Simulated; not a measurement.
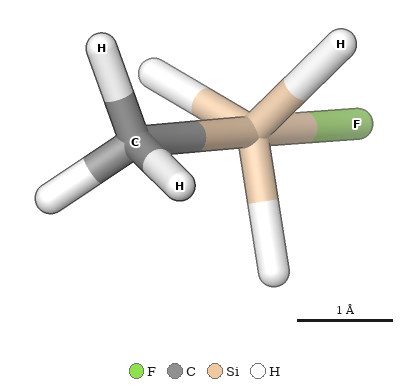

**Figure 1.** The starting structure (stick view, seen at a tilt). Bond lengths as drawn: C–H 1.09 Å, C–Si 1.98 Å, F–Si 1.78 Å and H–Si 1.49 Å.

Geometry relaxation, with input and output: CH₆FSi (charge −1)

The run: geometry relaxation of CH₆FSi, charge −1. Method and program: RKS PBE-D4/def2-SVPD.

**Input file**
```yaml
crystal:
  periodic: [false, false, false]
  atoms:
    - {symbol: F, position_ang: [0.174900, 0.563900, -2.502900]}
    - {symbol: C, position_ang: [-0.068700, -0.254900, 1.157500]}
    - {symbol: Si, position_ang: [0.049900, 0.174400, -0.772000]}
    - {symbol: H, position_ang: [-1.101000, -0.404100, 1.484300]}
    - {symbol: H, position_ang: [0.347200, 0.535300, 1.787900]}
    - {symbol: H, position_ang: [0.472900, -1.170800, 1.407500]}
    - {symbol: H, position_ang: [-0.555700, -1.122200, -1.184700]}
    - {symbol: H, position_ang: [1.532100, 0.327500, -0.724800]}
    - {symbol: H, position_ang: [-0.851700, 1.350900, -0.652900]}
basis:
  gaussian: {orbitals: def2-SVPD}
total_charge: -1
hamiltonian: {xc: pbe, dispersion: d4}
relax: {f_tol: 0.03, max_steps: 250}
```

Machine: 4 threads of Arm Neoverse V2, 23 GiB of memory available, shared host.

Command:
```bash
dft run in.yaml --threads 4 --pin off --events-out ev --progress --plain --max-ram 9574MiB
```

**The program's output**
```
Functional definition: PBE
  name "PBE"
  cite "Perdew, Burke & Ernzerhof, Phys. Rev. Lett. 77, 3865 (1996) doi:10.1103/PhysRevLett.77.3865"
  parent pbe
  parameter kappa = 0.804
  parameter beta = 0.06672455060314922
  exchange = pbe_x(kappa = kappa, mu = beta*pi^2/3)
  correlation = pbe_c(beta = beta)
966 factors; their error is unknown
mean field evaluation 1: about -11712.9614 eV, gradient 4.1e1 eV
mean field evaluation 2: about -11703.5234 eV, gradient 7.1e1 eV
mean field evaluation 4: about -11717.2573 eV, gradient 4.4e0 eV
mean field evaluation 8: about -11717.2903 eV, gradient 2.9e-1 eV
mean field evaluation 16: about -11717.2610 eV, gradient 4.1e-5 eV
mean field -11717.26096043 eV, -430.6013980510 hartree, gradient 4.1e-5 eV, S^2 0.000000; 0 other end points of the search recorded, 0 dependent functions left out
the calculation of the forces begins
reference -11717.26100786 eV, -430.6013997942 hartree; 18, 18 occupied and 97, 97 virtual orbitals, 966 factors
relax step   1: F+E_penalty+E_count = -11717.41911726 eV  Δ(F+E_penalty+E_count) = +0.000e0 eV  max|allowed force component| = 9.729e-1 eV/Å  Δτ_max = 0.0000 Å  (26 SCF iters, accepted)
these checks for a lower state are left out or cut short: starts, cluster_reference, orbital_swaps, neighbouring_geometries, increment
966 factors; their error is unknown
mean field -11717.35849861 eV, -430.6049825133 hartree, gradient 2.5e-5 eV, S^2 0.000000; 0 other end points of the search recorded, 0 dependent functions left out
the calculation of the forces begins
reference -11717.35854642 eV, -430.6049842700 hartree; 18, 18 occupied and 97, 97 virtual orbitals, 966 factors
relax step   2: F+E_penalty+E_count = -11717.51658921 eV  Δ(F+E_penalty+E_count) = -9.747e-2 eV  max|allowed force component| = 3.597e-1 eV/Å  Δτ_max = 0.0497 Å  (29 SCF iters, accepted)
these checks for a lower state are left out or cut short: starts, cluster_reference, orbital_swaps, neighbouring_geometries, increment
966 factors; their error is unknown
mean field -11717.37204430 eV, -430.6054803079 hartree, gradient 2.4e-5 eV, S^2 0.000000; 0 other end points of the search recorded, 0 dependent functions left out
the calculation of the forces begins
reference -11717.37209195 eV, -430.6054820590 hartree; 18, 18 occupied and 97, 97 virtual orbitals, 966 factors
relax step   3: F+E_penalty+E_count = -11717.52937204 eV  Δ(F+E_penalty+E_count) = -1.278e-2 eV  max|allowed force component| = 2.197e-1 eV/Å  Δτ_max = 0.0296 Å  (28 SCF iters, accepted)
these checks for a lower state are left out or cut short: starts, cluster_reference, orbital_swaps, neighbouring_geometries, increment
966 factors; their error is unknown
mean field evaluation 32: about -11717.4040 eV, gradient 9.2e-1 eV
mean field -11717.37411604 eV, -430.6055564431 hartree, gradient 2.3e-5 eV, S^2 0.000000; 0 other end points of the search recorded, 0 dependent functions left out
the calculation of the forces begins
reference -11717.37416358 eV, -430.6055581902 hartree; 18, 18 occupied and 97, 97 virtual orbitals, 966 factors
relax step   4: F+E_penalty+E_count = -11717.53143560 eV  Δ(F+E_penalty+E_count) = -2.064e-3 eV  max|allowed force component| = 9.010e-2 eV/Å  Δτ_max = 0.0071 Å  (29 SCF iters, accepted)
these checks for a lower state are left out or cut short: starts, cluster_reference, orbital_swaps, neighbouring_geometries, increment
966 factors; their error is unknown
mean field -11717.37491268 eV, -430.6055857191 hartree, gradient 2.2e-5 eV, S^2 0.000000; 0 other end points of the search recorded, 0 dependent functions left out
the calculation of the forces begins
reference -11717.37496017 eV, -430.6055874642 hartree; 18, 18 occupied and 97, 97 virtual orbitals, 966 factors
relax step   5: F+E_penalty+E_count = -11717.53206186 eV  Δ(F+E_penalty+E_count) = -6.263e-4 eV  max|allowed force component| = 3.931e-3 eV/Å  Δτ_max = 0.0090 Å  (29 SCF iters, accepted)
```

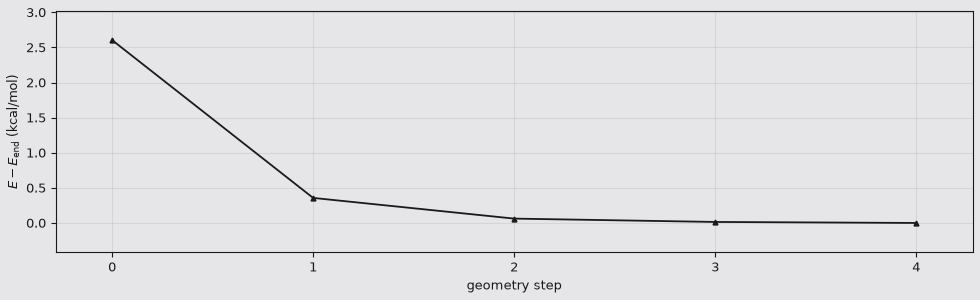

**Figure 2.** Progress of the relaxation, step by step (the first geometry is step 0 here and step 1 in the log).

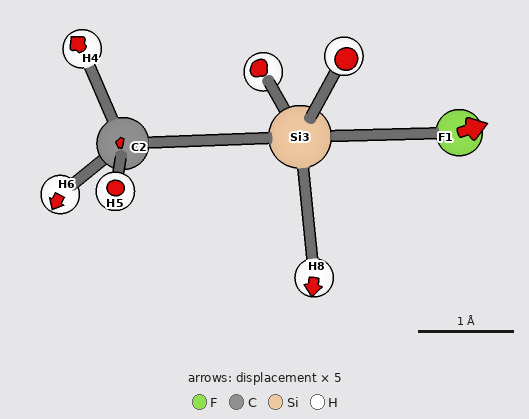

**Figure 3.** The starting structure with the displacements as red arrows, magnified 5 times (ball-and-stick view, seen at a tilt). The two geometries are laid on each other by the best rigid fit. The atom that moves furthest after the best rigid fit is F1 (0.071 Å). Largest moves by element: F 0.071 Å, H 0.068 Å, C 0.018 Å, Si 0.013 Å. Among the contacts that change: F1–Si3 1.779 → 1.834 Å, Si3–H7 1.489 → 1.533 Å, C2–Si3 1.980 → 2.010 Å, C2–H4 1.093 → 1.115 Å. Among the angles that change: H7–Si3–H9 117.7° → 119.8°. Over 4 geometry steps the energy falls by 2.60 kcal/mol. The largest force component goes from 0.97 to 0.0039 eV/Å. (Atoms are counted from 1 in the order of the input.)

```
966 factors; their error is unknown
mean field -11717.37491268 eV, -430.6055857191 hartree, gradient 2.3e-5 eV, S^2 0.000000; 1 other end points of the search recorded, 0 dependent functions left out
the calculation of the forces begins
reference -11717.37496017 eV, -430.6055874642 hartree; 18, 18 occupied and 97, 97 virtual orbitals, 966 factors
Total energy: -11717.53210935 eV, -430.6113625900 hartree
Atom 0 at     0.161777     0.573559    -2.571479 Å, force     0.000006     0.000234    -0.001323 eV/Å
Atom 1 at    -0.073725    -0.261607     1.173094 Å, force     0.000797     0.000710    -0.002947 eV/Å
Atom 2 at     0.049288     0.175114    -0.785310 Å, force    -0.000960    -0.001009     0.003931 eV/Å
Atom 3 at    -1.128155    -0.437804     1.489071 Å, force    -0.000228    -0.000435     0.000611 eV/Å
Atom 4 at     0.326789     0.565753     1.803779 Å, force    -0.000246     0.000061     0.001429 eV/Å
Atom 5 at     0.505245    -1.180133     1.425693 Å, force     0.000200    -0.000398     0.001346 eV/Å
Atom 6 at    -0.573819    -1.166944    -1.186657 Å, force    -0.000255    -0.000876    -0.001424 eV/Å
Atom 7 at     1.574261     0.319287    -0.720138 Å, force     0.000836     0.000165    -0.000772 eV/Å
Atom 8 at    -0.841762     1.412775    -0.628153 Å, force    -0.000150     0.001548    -0.000850 eV/Å
Dipole moment:    -0.023837    -0.084734     0.379959 e Å
```

**Trajectory as extended XYZ (Å, eV, eV/Å), 5 frames, from step=1 to step=5**
```
9
Properties=species:S:1:pos:R:3:forces:R:3 step=1 energy=-11717.41912
F     0.1749    0.5639   -2.5029    0.0689   0.2215  -0.9729
C    -0.0687   -0.2549    1.1575    0.0049   0.0499  -0.2591
Si    0.0499    0.1744   -0.7720   -0.0276  -0.1189   0.2957
H    -1.1010   -0.4041    1.4843   -0.7072  -0.0930   0.1581
H     0.3472    0.5353    1.7879    0.2880   0.5636   0.3605
H     0.4729   -1.1708    1.4075    0.3863  -0.6097   0.1114
H    -0.5557   -1.1222   -1.1847   -0.3019  -0.7258  -0.0749
H     1.5321    0.3275   -0.7248    0.7568   0.0582   0.1658
H    -0.8517    1.3509   -0.6529   -0.4682   0.6541   0.2154
9
Properties=species:S:1:pos:R:3:forces:R:3 step=2 energy=-11717.51659
F     0.1731    0.5720   -2.5427    0.0118   0.0745  -0.3597
C    -0.0707   -0.2563    1.1545   -0.0110  -0.0086   0.0296
Si    0.0484    0.1770   -0.7919   -0.0082  -0.0828   0.3141
H    -1.1196   -0.4158    1.4767   -0.1901  -0.0322   0.0534
H     0.3445    0.5575    1.7829    0.0706   0.1514   0.1033
H     0.4919   -1.1790    1.4028    0.1049  -0.1626   0.0384
H    -0.5708   -1.1620   -1.1665   -0.0696  -0.1658  -0.1108
H     1.5618    0.3209   -0.6976    0.1994   0.0331  -0.0424
H    -0.8587    1.3858   -0.6183   -0.1078   0.1929  -0.0258
9
Properties=species:S:1:pos:R:3:forces:R:3 step=3 energy=-11717.52937
F     0.1651    0.5714   -2.5560    0.0134   0.0498  -0.2197
C    -0.0738   -0.2612    1.1725    0.0072   0.0028  -0.0176
Si    0.0495    0.1763   -0.7910   -0.0191  -0.0478   0.2118
H    -1.1291   -0.4321    1.4922    0.0277   0.0035  -0.0115
H     0.3339    0.5648    1.8020   -0.0132  -0.0198  -0.0143
H     0.5023   -1.1833    1.4230   -0.0148   0.0227  -0.0040
H    -0.5751   -1.1694   -1.1911    0.0148   0.0197   0.0254
H     1.5785    0.3222   -0.7199   -0.0407  -0.0068   0.0165
H    -0.8515    1.4112   -0.6318    0.0247  -0.0240   0.0133
9
Properties=species:S:1:pos:R:3:forces:R:3 step=4 energy=-11717.53144
F     0.1629    0.5720   -2.5627    0.0045   0.0203  -0.0901
C    -0.0735   -0.2608    1.1698   -0.0020  -0.0134   0.0585
Si    0.0491    0.1751   -0.7851   -0.0023  -0.0076   0.0324
H    -1.1280   -0.4353    1.4887    0.0131   0.0025  -0.0093
H     0.3294    0.5653    1.8016   -0.0060  -0.0087  -0.0118
H     0.5040   -1.1807    1.4232   -0.0068   0.0122  -0.0068
H    -0.5748   -1.1695   -1.1879    0.0120   0.0228   0.0156
H     1.5771    0.3204   -0.7191   -0.0316  -0.0044   0.0068
H    -0.8462    1.4135   -0.6286    0.0189  -0.0236   0.0047
9
Properties=species:S:1:pos:R:3:forces:R:3 step=5 energy=-11717.53206
F     0.1618    0.5736   -2.5715    0.0000   0.0002  -0.0013
C    -0.0737   -0.2616    1.1731    0.0008   0.0007  -0.0029
Si    0.0493    0.1751   -0.7853   -0.0010  -0.0010   0.0039
H    -1.1282   -0.4378    1.4891   -0.0002  -0.0004   0.0006
H     0.3268    0.5658    1.8038   -0.0002   0.0001   0.0014
H     0.5052   -1.1801    1.4257    0.0002  -0.0004   0.0013
H    -0.5738   -1.1669   -1.1867   -0.0003  -0.0009  -0.0014
H     1.5743    0.3193   -0.7201    0.0008   0.0002  -0.0008
H    -0.8418    1.4128   -0.6282   -0.0001   0.0015  -0.0008
```

**Results in brief**

- outcome: converged
- total energy: −11717.5321 eV
- mean-field energy: −11717.3750 eV
- dispersion energy: −0.1571 eV
- SCF solution under orbital rotations: stable
- largest force (length of the vector) at the end: 0.004 eV/Å
- wall time: 4.4 s (CPU time 16 s)
- peak memory: 0.13 GiB
